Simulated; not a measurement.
# Charge state 0 of V_Mg in MgO (Fm-3m), part 2 of 2

One charge state (0) of a vacancy in MgO (Fm-3m), run in a cell of 54 host atoms with 1 Mg taken out.

Plane-wave PAW DFT, r2SCAN; relaxation and single points of a defect supercell.

So far: The starting structure; Relaxation, r2SCAN.

### Step 2. Relaxation, r2SCAN (continued)

Level of this step: plane-wave PAW DFT, r2SCAN; relaxation of all atoms of a defect supercell; PAW set soft_1.

The steps of the relaxation:

```tsv
step	energy less that of the first step (eV)	largest force component (eV/Å)
1	0.0000	1.6292
2	-0.9795	0.7501
3	-1.3724	0.1777
4	-1.3904	0.0713
5	-1.3909	0.0603
6	-1.3889	0.0948
7	-1.3929	0.0246
8	-1.3931	0.0063
```

Relaxation step 6 was tried and not accepted.

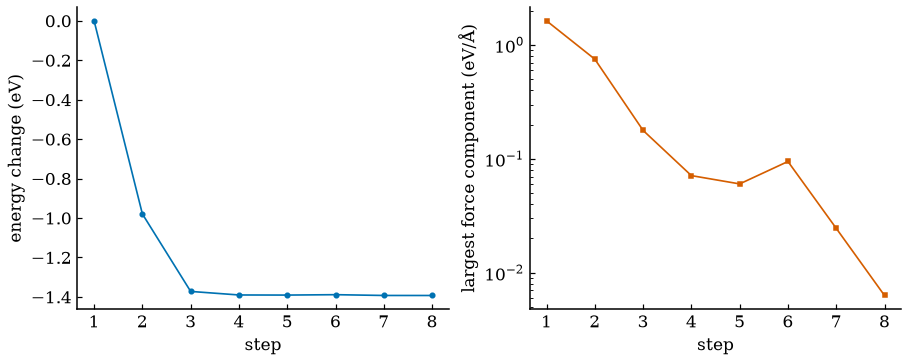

Energy and largest force along the relaxation.

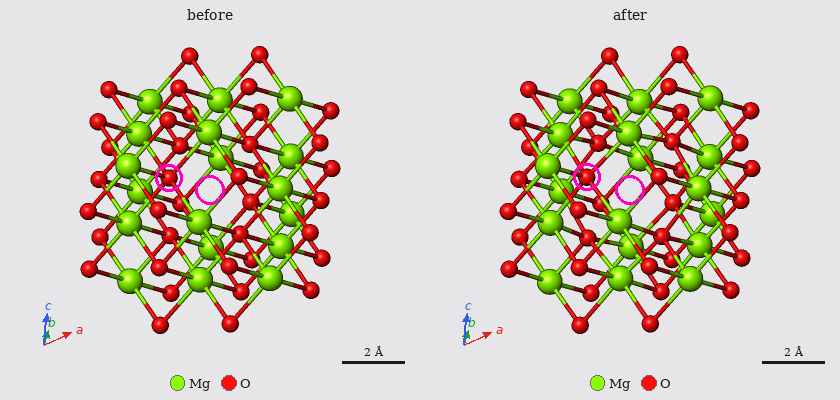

Before and after: the atoms that start within 5 Å of the centre. O28, which moves most, is ringed if it is among them. A ring with no atom in it marks the empty centre.

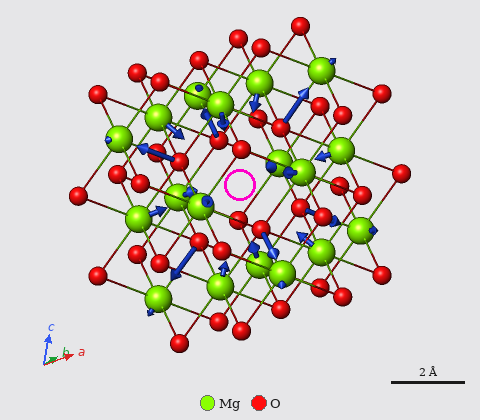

Displacements in the relaxation from the typed sites near the centre, exaggerated, the mean shift taken out; the longest in the cell stands for 0.12 Å. A ring marks the centre wherever it is empty.

The atoms that moved most (Å, from the sites as typed, ahead of the random displacement, the mean shift of all atoms taken out):

```tsv
atom	dx	dy	dz	length
O28	0.000	0.000	-0.121	0.121
O34	0.120	0.001	-0.001	0.120
O46	0.001	0.119	-0.002	0.119
O32	0.002	-0.117	0.000	0.117
O44	-0.116	0.002	0.000	0.116
O50	-0.001	-0.002	0.115	0.115
Mg35	-0.045	0.000	0.042	0.062
Mg47	0.001	-0.046	0.040	0.061
```

The largest force component ends at 0.0063 eV/Å, within the tolerance of 0.02 eV/Å. The energy fell by 1.39 eV, counted from the randomly displaced start.

Neighbours of the ideal centre at the end:

```tsv
atom	distance (Å)
O34	2.220
O50	2.220
O46	2.221
O32	2.222
O28	2.222
O44	2.223
Mg35	2.909
Mg47	2.912
Mg21	2.915
Mg52	2.918
Mg9	2.919
Mg37	2.921
Mg13	2.923
Mg33	2.923
Mg45	2.927
Mg39	2.928
```

### Step 3. Levels and charges at this geometry

The relaxed structure is kept and the sampling changed to a 2×2×2 shifted mesh. This run also reports how far each state near the gap is spread, and the spin density at the nuclei.

The sampling is now a 2×2×2 shifted mesh.

File q0_M2.point/input.yaml:

```yaml
crystal:
  checkpoint: "../q0_M2.relax.run"
  host: checkpoint
basis:
  ecutwfc: 500
  xc_grid: 2
hamiltonian:
  xc: r2scan
  pseudopotentials: { kind: paw, paw: { folder: soft_1 } }
kpoints:
  mp_grid: { grid: [2, 2, 2], shift: [0.5, 0.5, 0.5] }
magnetization:
  spin_polarized: true
  initial_magnetization: 2
  spin_locking: { lock_magnetization: hard }
scf:
  occupations: { method: fermi_dirac, width: 0.01 }
  max_iter: 80
output:
  forces: true
  eigenvalues: true
  charged_corrections:
    epsilon: 3.24
    static_epsilon: 10.37
    defect_position: [0.666667, 0.666667, 0.333333]
  eigenstates: { localisation: true }
  populations: true
  efg: {}
  band_densities: [{ bands: [v1, v1] }, { bands: [c1, c1] }]
  write_density: true
  write_potential: true
  volumetric_format: npy
  elf: true
checkpoint:
  read: "../q0_M2.relax.run"
  write: "../q0_M2.point.run"
  compress: false
  write_wavefunctions: false
  write_every: 100000
```

On the command line:

```
$ dft run input.yaml --threads 4 --pin off --max-ram 15073MiB --backend cpu --events-out ev --progress --plain --runs-dir out
```

Numbers of over 12 decimals in the logs are rounded to 6 here.

Output:

```text
[...]
crystal.checkpoint: the structure is that of <dir>, a `relax` run, at its step 8: its result, under r2scan at a charge of 0 e; 53 atoms read, 0 with a starting moment; crystal.structure_sha256 for this input is
[...]
Crystal: 53 atoms, lattice volume = 502.776 Å³
Basis set: ecut = 500 eV, 12675 PW (Γ), exchange–correlation on 144×144×144 points (8 copies of the dense FFT grid, shifted against one another)
Bands: 265, of which v1, the nominal top of the filled ones, is band 211 counted from 1 (210 counted from 0)
Symmetry: 1 space group operations
[...]
k-points: 4 of 8 (time reversal used)
[...]
Stability of the state it starts from, as read at its close in the collinear treatment: not read, because the mixer in use, unlike msr1, does not test its closes by its own steps (another_mixer); its run was given moments
Starting moments: Σ|m| = 2 μB on 53 of 53 sites; this step starts from the density that it was given
[...]
SCF iter  15: F=-65519.117847 eV  HF=-65519.117847 eV  |F-HF|=5.38e-10  |Δ(HF+E_count)|=   3.37e-9  Δρ=1.20e-6 (↑9.14e-7 ↓1.20e-6)  dr2=1.54e-8  dr2_τ=2.83e-10  dr2_m=1.14e-9  M=2.000 μB ∫|m|=2.257 μB  ethr=2.37e-11  ⟨swp⟩=7.0  Hψ=10161  notcnv=0
SCF 1 converged in 15 iterations: F = -65519.117847 eV  dr2 = 1.54e-8
[...]
this state was not tested for a lower state beside it, because the mixer in use, unlike msr1, does not test its closes by its own steps (another_mixer; see scf.mixing.algorithm and scf.lower_state_search)
SCF converged after 15 iterations
Magnetization: 2.0000 μB (212.0000 up, 210.0000 down)
Absolute magnetization: 2.2544 μB (∫|ρ↑−ρ↓|, with the PAW one-centre terms)
[...]
Per-site moments (μB) at R_I (Å): [(0.000872166, 0.830602), (0.067034, 0.866408), (-0.000511565, 0.866408), [... 50 left out ...]
Free energy (F): -65519.117847 eV
[...]
Internal energy: -65519.111693 eV  (E = F + TS)
E sigma→0 (E₀):  -65519.114770 eV
Entropy (-TS):   -0.006154 eV (-0.116 meV/atom)
Fermi energy:    7.264454 (↑ 10.322486, ↓ 7.264454) eV
[...]
--- Forces (eV/Å), atoms counted from 1 ---
  atom   1  Mg    -0.02617649    -0.03036829     0.09236860
  atom   2  O     -0.00573910     0.00254902     0.00649915
  [... 18 atoms left out ...]
  atom  21  Mg     0.04137734    -0.10971016     0.01093920
  [... 6 atoms left out ...]
  atom  28  O      0.01421794     0.01771303     0.18949133
  [... 3 atoms left out ...]
  atom  32  O     -0.00713795     0.15717477     0.00282309
  [... 1 atom left out ...]
  atom  34  O     -0.18196354    -0.01643050    -0.00656668
  atom  35  Mg     0.10268125    -0.00341539    -0.08016022
  [... 8 atoms left out ...]
  atom  44  O      0.14908935    -0.01049769    -0.00321185
  [... 1 atom left out ...]
  atom  46  O     -0.01273518    -0.17367397    -0.00244822
  atom  47  Mg    -0.00779514     0.10738587    -0.06309421
  [... 2 atoms left out ...]
  atom  50  O      0.01076462     0.01177136    -0.14156915
  [... 1 atom left out ...]
  atom  52  Mg     0.06214501     0.07200195     0.02977097
  [... 1 atom left out ...]
  max |Σ_I F_I| component: 1.21e-2 eV/Å
--- PAW observables at the nuclei: V_zz in 10²¹ V/m², potentials from the cell's mean, atoms counted from 1 ---
  [... 40 lines on atoms farther from the defect left out ...]
  atom  21  Mg V_zz =    -0.266423   η = 0.8637   by run symmetry: allowed
            electrostatic potential = -1105.175716 V   contact ρ = 7811.460062 e/Å³   contact ρ_s (e/Å³): all electrons -0.065176, valence -0.063540
  [... 12 lines on atoms farther from the defect left out ...]
  atom  28  O  V_zz =    +3.044406   η = 0.1695   by run symmetry: allowed
[...]
atom  32  O  V_zz =    +3.585771   η = 0.1482   by run symmetry: allowed
[...]
atom  34  O  V_zz =    +3.169047   η = 0.1636   by run symmetry: allowed
[...]
atom  35  Mg V_zz =    -0.272582   η = 0.9025   by run symmetry: allowed
[...]
atom  44  O  V_zz =    +3.712816   η = 0.1444   by run symmetry: allowed
[...]
atom  46  O  V_zz =    +3.303604   η = 0.1581   by run symmetry: allowed
[...]
atom  47  Mg V_zz =    -0.269954   η = 0.8947   by run symmetry: allowed
[...]
atom  50  O  V_zz =    +3.835008   η = 0.1407   by run symmetry: allowed
[...]
atom  52  Mg V_zz =    -0.273734   η = 0.5923   by run symmetry: allowed
[...]
--- Band table (eV; the first three rows and the last of 8) ---
[...]
[... further k-points left out ...]
--- Löwdin populations: 53 sites ---
  site symbol       q [e]    m [muB]
     0     Mg      8.4356    -0.0050
     1      O      7.3826     0.0725
  [... 18 atoms left out ...]
    20     Mg      8.4279    -0.0040
  [... 6 atoms left out ...]
    27      O      7.3119     0.2026
  [... 3 atoms left out ...]
    31      O      7.2987     0.2222
  [... 1 atom left out ...]
    33      O      7.3088     0.2072
    34     Mg      8.4281    -0.0039
  [... 8 atoms left out ...]
    43      O      7.2955     0.2269
  [... 1 atom left out ...]
    45      O      7.3056     0.2120
    46     Mg      8.4281    -0.0039
  [... 2 atoms left out ...]
    49      O      7.2924     0.2315
  [... 1 atom left out ...]
    51     Mg      8.4283    -0.0038
  [... 1 atom left out ...]
  spilling = 0.008331 (of n_electrons = 422.000000)
--- Band densities, each state counted as filled ---
  window                                       electrons  max residual (eV)  cut levels
  bands: [v1, v1]                    1.000000 + 1.000000             2.6e-4           2
  bands: [c1, c1]                    1.000000 + 1.000000             3.2e-4           2
```

The job ended after 3.5 min (4 threads of Arm Neoverse V1, shared host; peak memory 3.8 GiB).

Under r2SCAN at a 2×2×2 shifted mesh the largest force component on this structure is 0.19 eV/Å, so it isn't at rest in these settings.

From eigenstates.tsv, first k-point; energies on the run's zero. The participation number counts the atoms that a state is spread over, of 53; bands count from 0.

```tsv
spin	band	energy (eV)	occupation	participation	largest share on	share
down	202	6.811	1.00	22.1	O28	0.06
down	203	6.827	1.00	23.2	O28	0.08
down	204	6.827	1.00	23.2	O46	0.08
down	205	6.921	1.00	24.6	O38	0.07
down	206	6.922	1.00	24.6	O48	0.06
down	207	7.006	1.00	17.6	O28	0.09
down	208	7.329	0.00	9.9	O46	0.21
down	209	7.330	0.00	9.9	O28	0.18
down	210	7.399	0.00	17.5	O32	0.13
down	211	7.400	0.00	17.5	O44	0.12
down	212	13.542	0.00	52.7	O6	0.02
up	206	6.719	1.00	21.5	O34	0.08
up	207	6.793	1.00	30.9	O22	0.05
up	208	6.856	1.00	27.7	O4	0.05
up	209	6.857	1.00	27.6	O28	0.06
up	210	7.139	1.00	29.5	O10	0.04
up	211	7.139	1.00	29.4	O22	0.05
up	212	13.499	0.00	52.8	O6	0.02
up	213	15.422	0.00	52.2	O16	0.02
up	214	16.108	0.00	48.6	O6	0.05
up	215	16.177	0.00	47.3	O48	0.03
up	216	16.177	0.00	47.3	O20	0.04
```

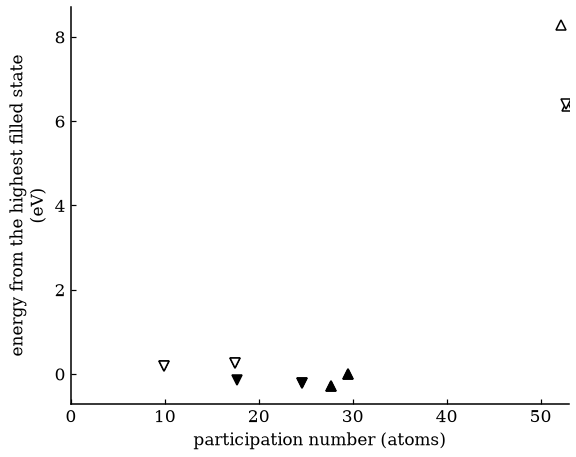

States next to the filling edge at the first k-point: energy against spread. Filled marks are occupied, open marks empty; triangles up and down are the spins.

Löwdin populations of the atoms near the centre, and their excess over far atoms of the same element, which can also hold differences between inequivalent host sites (the log counts sites from 0):

```tsv
atom	distance from the centre (Å)	electrons	excess
O34	2.22	7.309	-0.086
O50	2.22	7.292	-0.102
O46	2.22	7.306	-0.089
O32	2.22	7.299	-0.096
O28	2.22	7.312	-0.083
O44	2.22	7.296	-0.099
Mg35	2.91	8.428	-0.007
Mg47	2.91	8.428	-0.007
```

The largest moments in the atoms' spheres: O50 0.20, O44 0.20, O32 0.20, O46 0.19, O34 0.18, O28 0.18 μB.

Contact couplings A = (2/3) μ0 ge μB gN μN ρs / (2S h), for each element's most abundant magnetic isotope:

```tsv
atom	isotope	distance from the centre (Å)	contact spin density (e/Å³)	A (MHz)
O50	17O	2.22	0.210	-9.4
O44	17O	2.22	0.205	-9.2
O32	17O	2.22	0.201	-9.0
O46	17O	2.22	0.190	-8.5
O34	17O	2.22	0.185	-8.3
O28	17O	2.22	0.181	-8.1
O2	17O	4.71	0.0543	-2.4
O42	17O	4.70	0.0526	-2.4
O18	17O	4.70	0.0516	-2.3
O12	17O	4.70	0.0487	-2.2
```

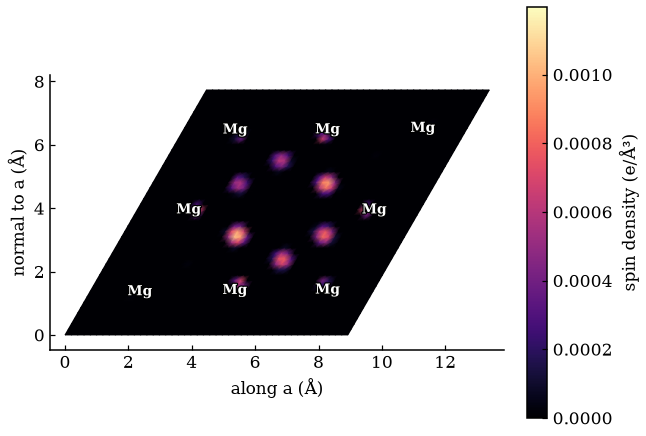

Spin density in the ac plane at fractional y = 0.667, through the centre, with atoms of Mg within 0.45 Å of it.

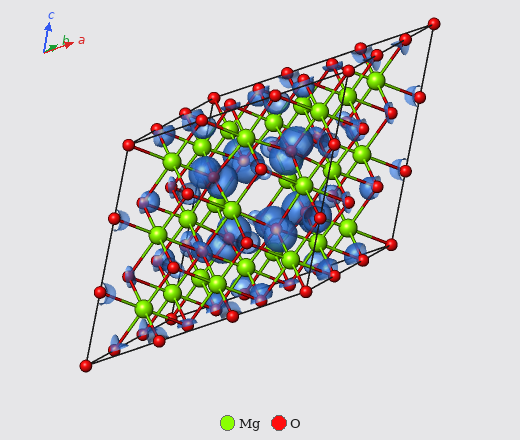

Surface of spin density = 0.02 e/Å³, which holds about 70 % of the integral of its size. Bonds to atoms that aren't drawn are left out.

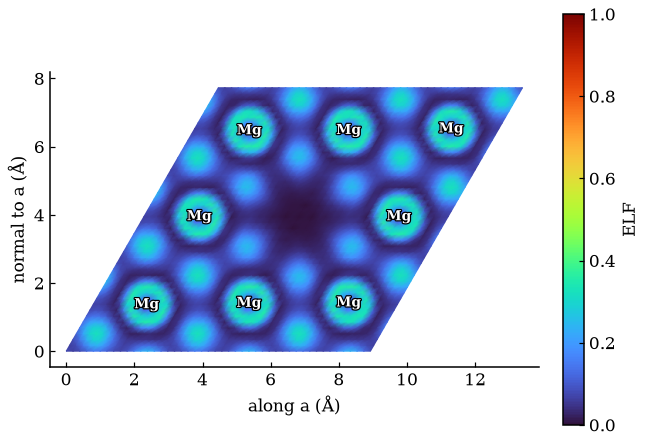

ELF in the ac plane at fractional y = 0.667, through the centre, with atoms of Mg within 0.45 Å of it. It is the smooth field of the valence electrons, not physical close to the nuclei.

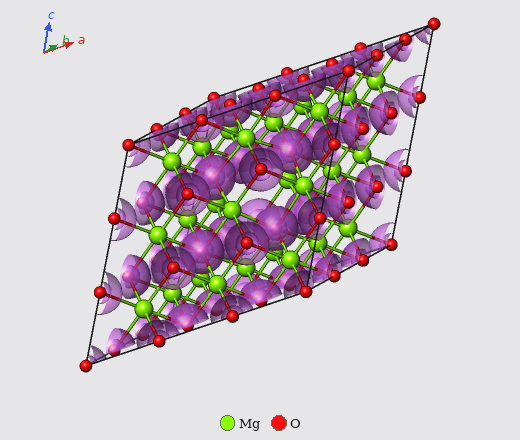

Surface of ELF = 0.76. Bonds to atoms that aren't drawn are left out.

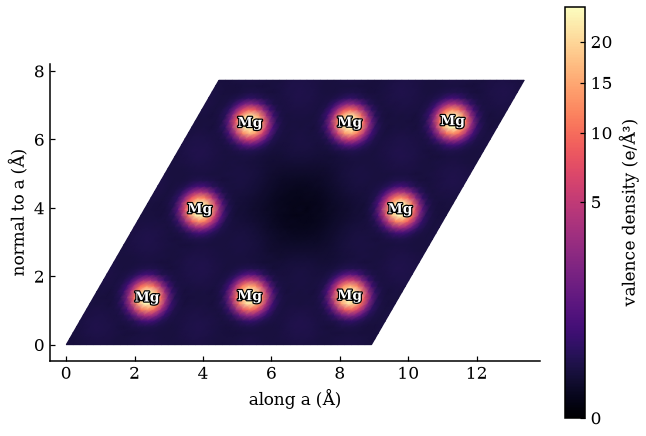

Valence density in the ac plane at fractional y = 0.667, through the centre, with atoms of Mg within 0.45 Å of it. It is the smooth field of the valence electrons, not physical close to the nuclei. The colour scale is stretched toward low values.

From the caveats of place-levels on the r2SCAN run of this state at a 2×2×2 shifted mesh, each cut to its opening words:

- charge 0 (2 μB): its alignment with the host at atomic sites is doubtful: the cell is too small to show whether the defect's potential has decayed: take a larger one
- charge 0 (2 μB): flagged: stability check not made

### Step 4. Results

```yaml
charge: 0
total_moment: 2.00 μB, locked in the input
energy_gained_in_the_first_finished_relaxation_of_this_state_as_set_up: 1.39 eV, from the randomly displaced start
largest_displacement_from_the_ideal_sites: 0.12 Å
atoms_nearest_to_the_centre: O 2.22, O 2.22, O 2.22, O 2.22, O 2.22, O 2.22 Å
states_at_the_filling_edge: filled in part
largest_moment_in_an_atom_s_sphere: 0.20 μB on O50; 3 others come within a tenth of that
```

**Reading.** At charge 0 the cell relaxes by 1.39 eV from its start (a figure that depends in part on that start) in its first finished relaxation; after the last one (r2SCAN) atoms stand up to 0.12 Å from the ideal sites. place-levels (r2SCAN) holds charge 0 at 2 μB (lowest) and 0 μB (0.13 eV over the lowest), and puts (+1/0) at 0.00 eV (with band filling) and (0/−1) at 0.34 eV above the valence top, with a gap of 5.68 eV. The energy fell by 1.393 eV from the randomly displaced start; against the sites as typed, O28 ends farthest off, by 0.12 Å, once the mean shift is taken out. Under r2SCAN at a 2×2×2 shifted mesh, some levels at the filling edge are filled in part, under a smearing of 0.01 eV. Under r2SCAN the spin or a carrier reads as spread out; as far as it is, those hyperfine couplings shrink as the cell grows and aren't those of a centre alone. What this leaves open: the images are only 8.9 Å apart; r2SCAN makes the gap too small and tends to spread out bound carriers; force components of up to 0.19 eV/Å remain in a run at the final settings.

[Logs are printed without paths, hosts, clocks, repeated set-up lines and the standing remarks that a program may print on its own settings, such as how far it seeks lower states.]

[Hosts, paths, dates, database ids (printed as entryN), source tags and the programs' standing remarks are cut or masked in the printed files.]

[A defect's name tells the site on which it was built; relaxed atoms can leave that site.]

[For some hosts the program warned that the k-mesh of the response run may be too coarse for force constants and the static dielectric constant; such warnings are not shown here.]
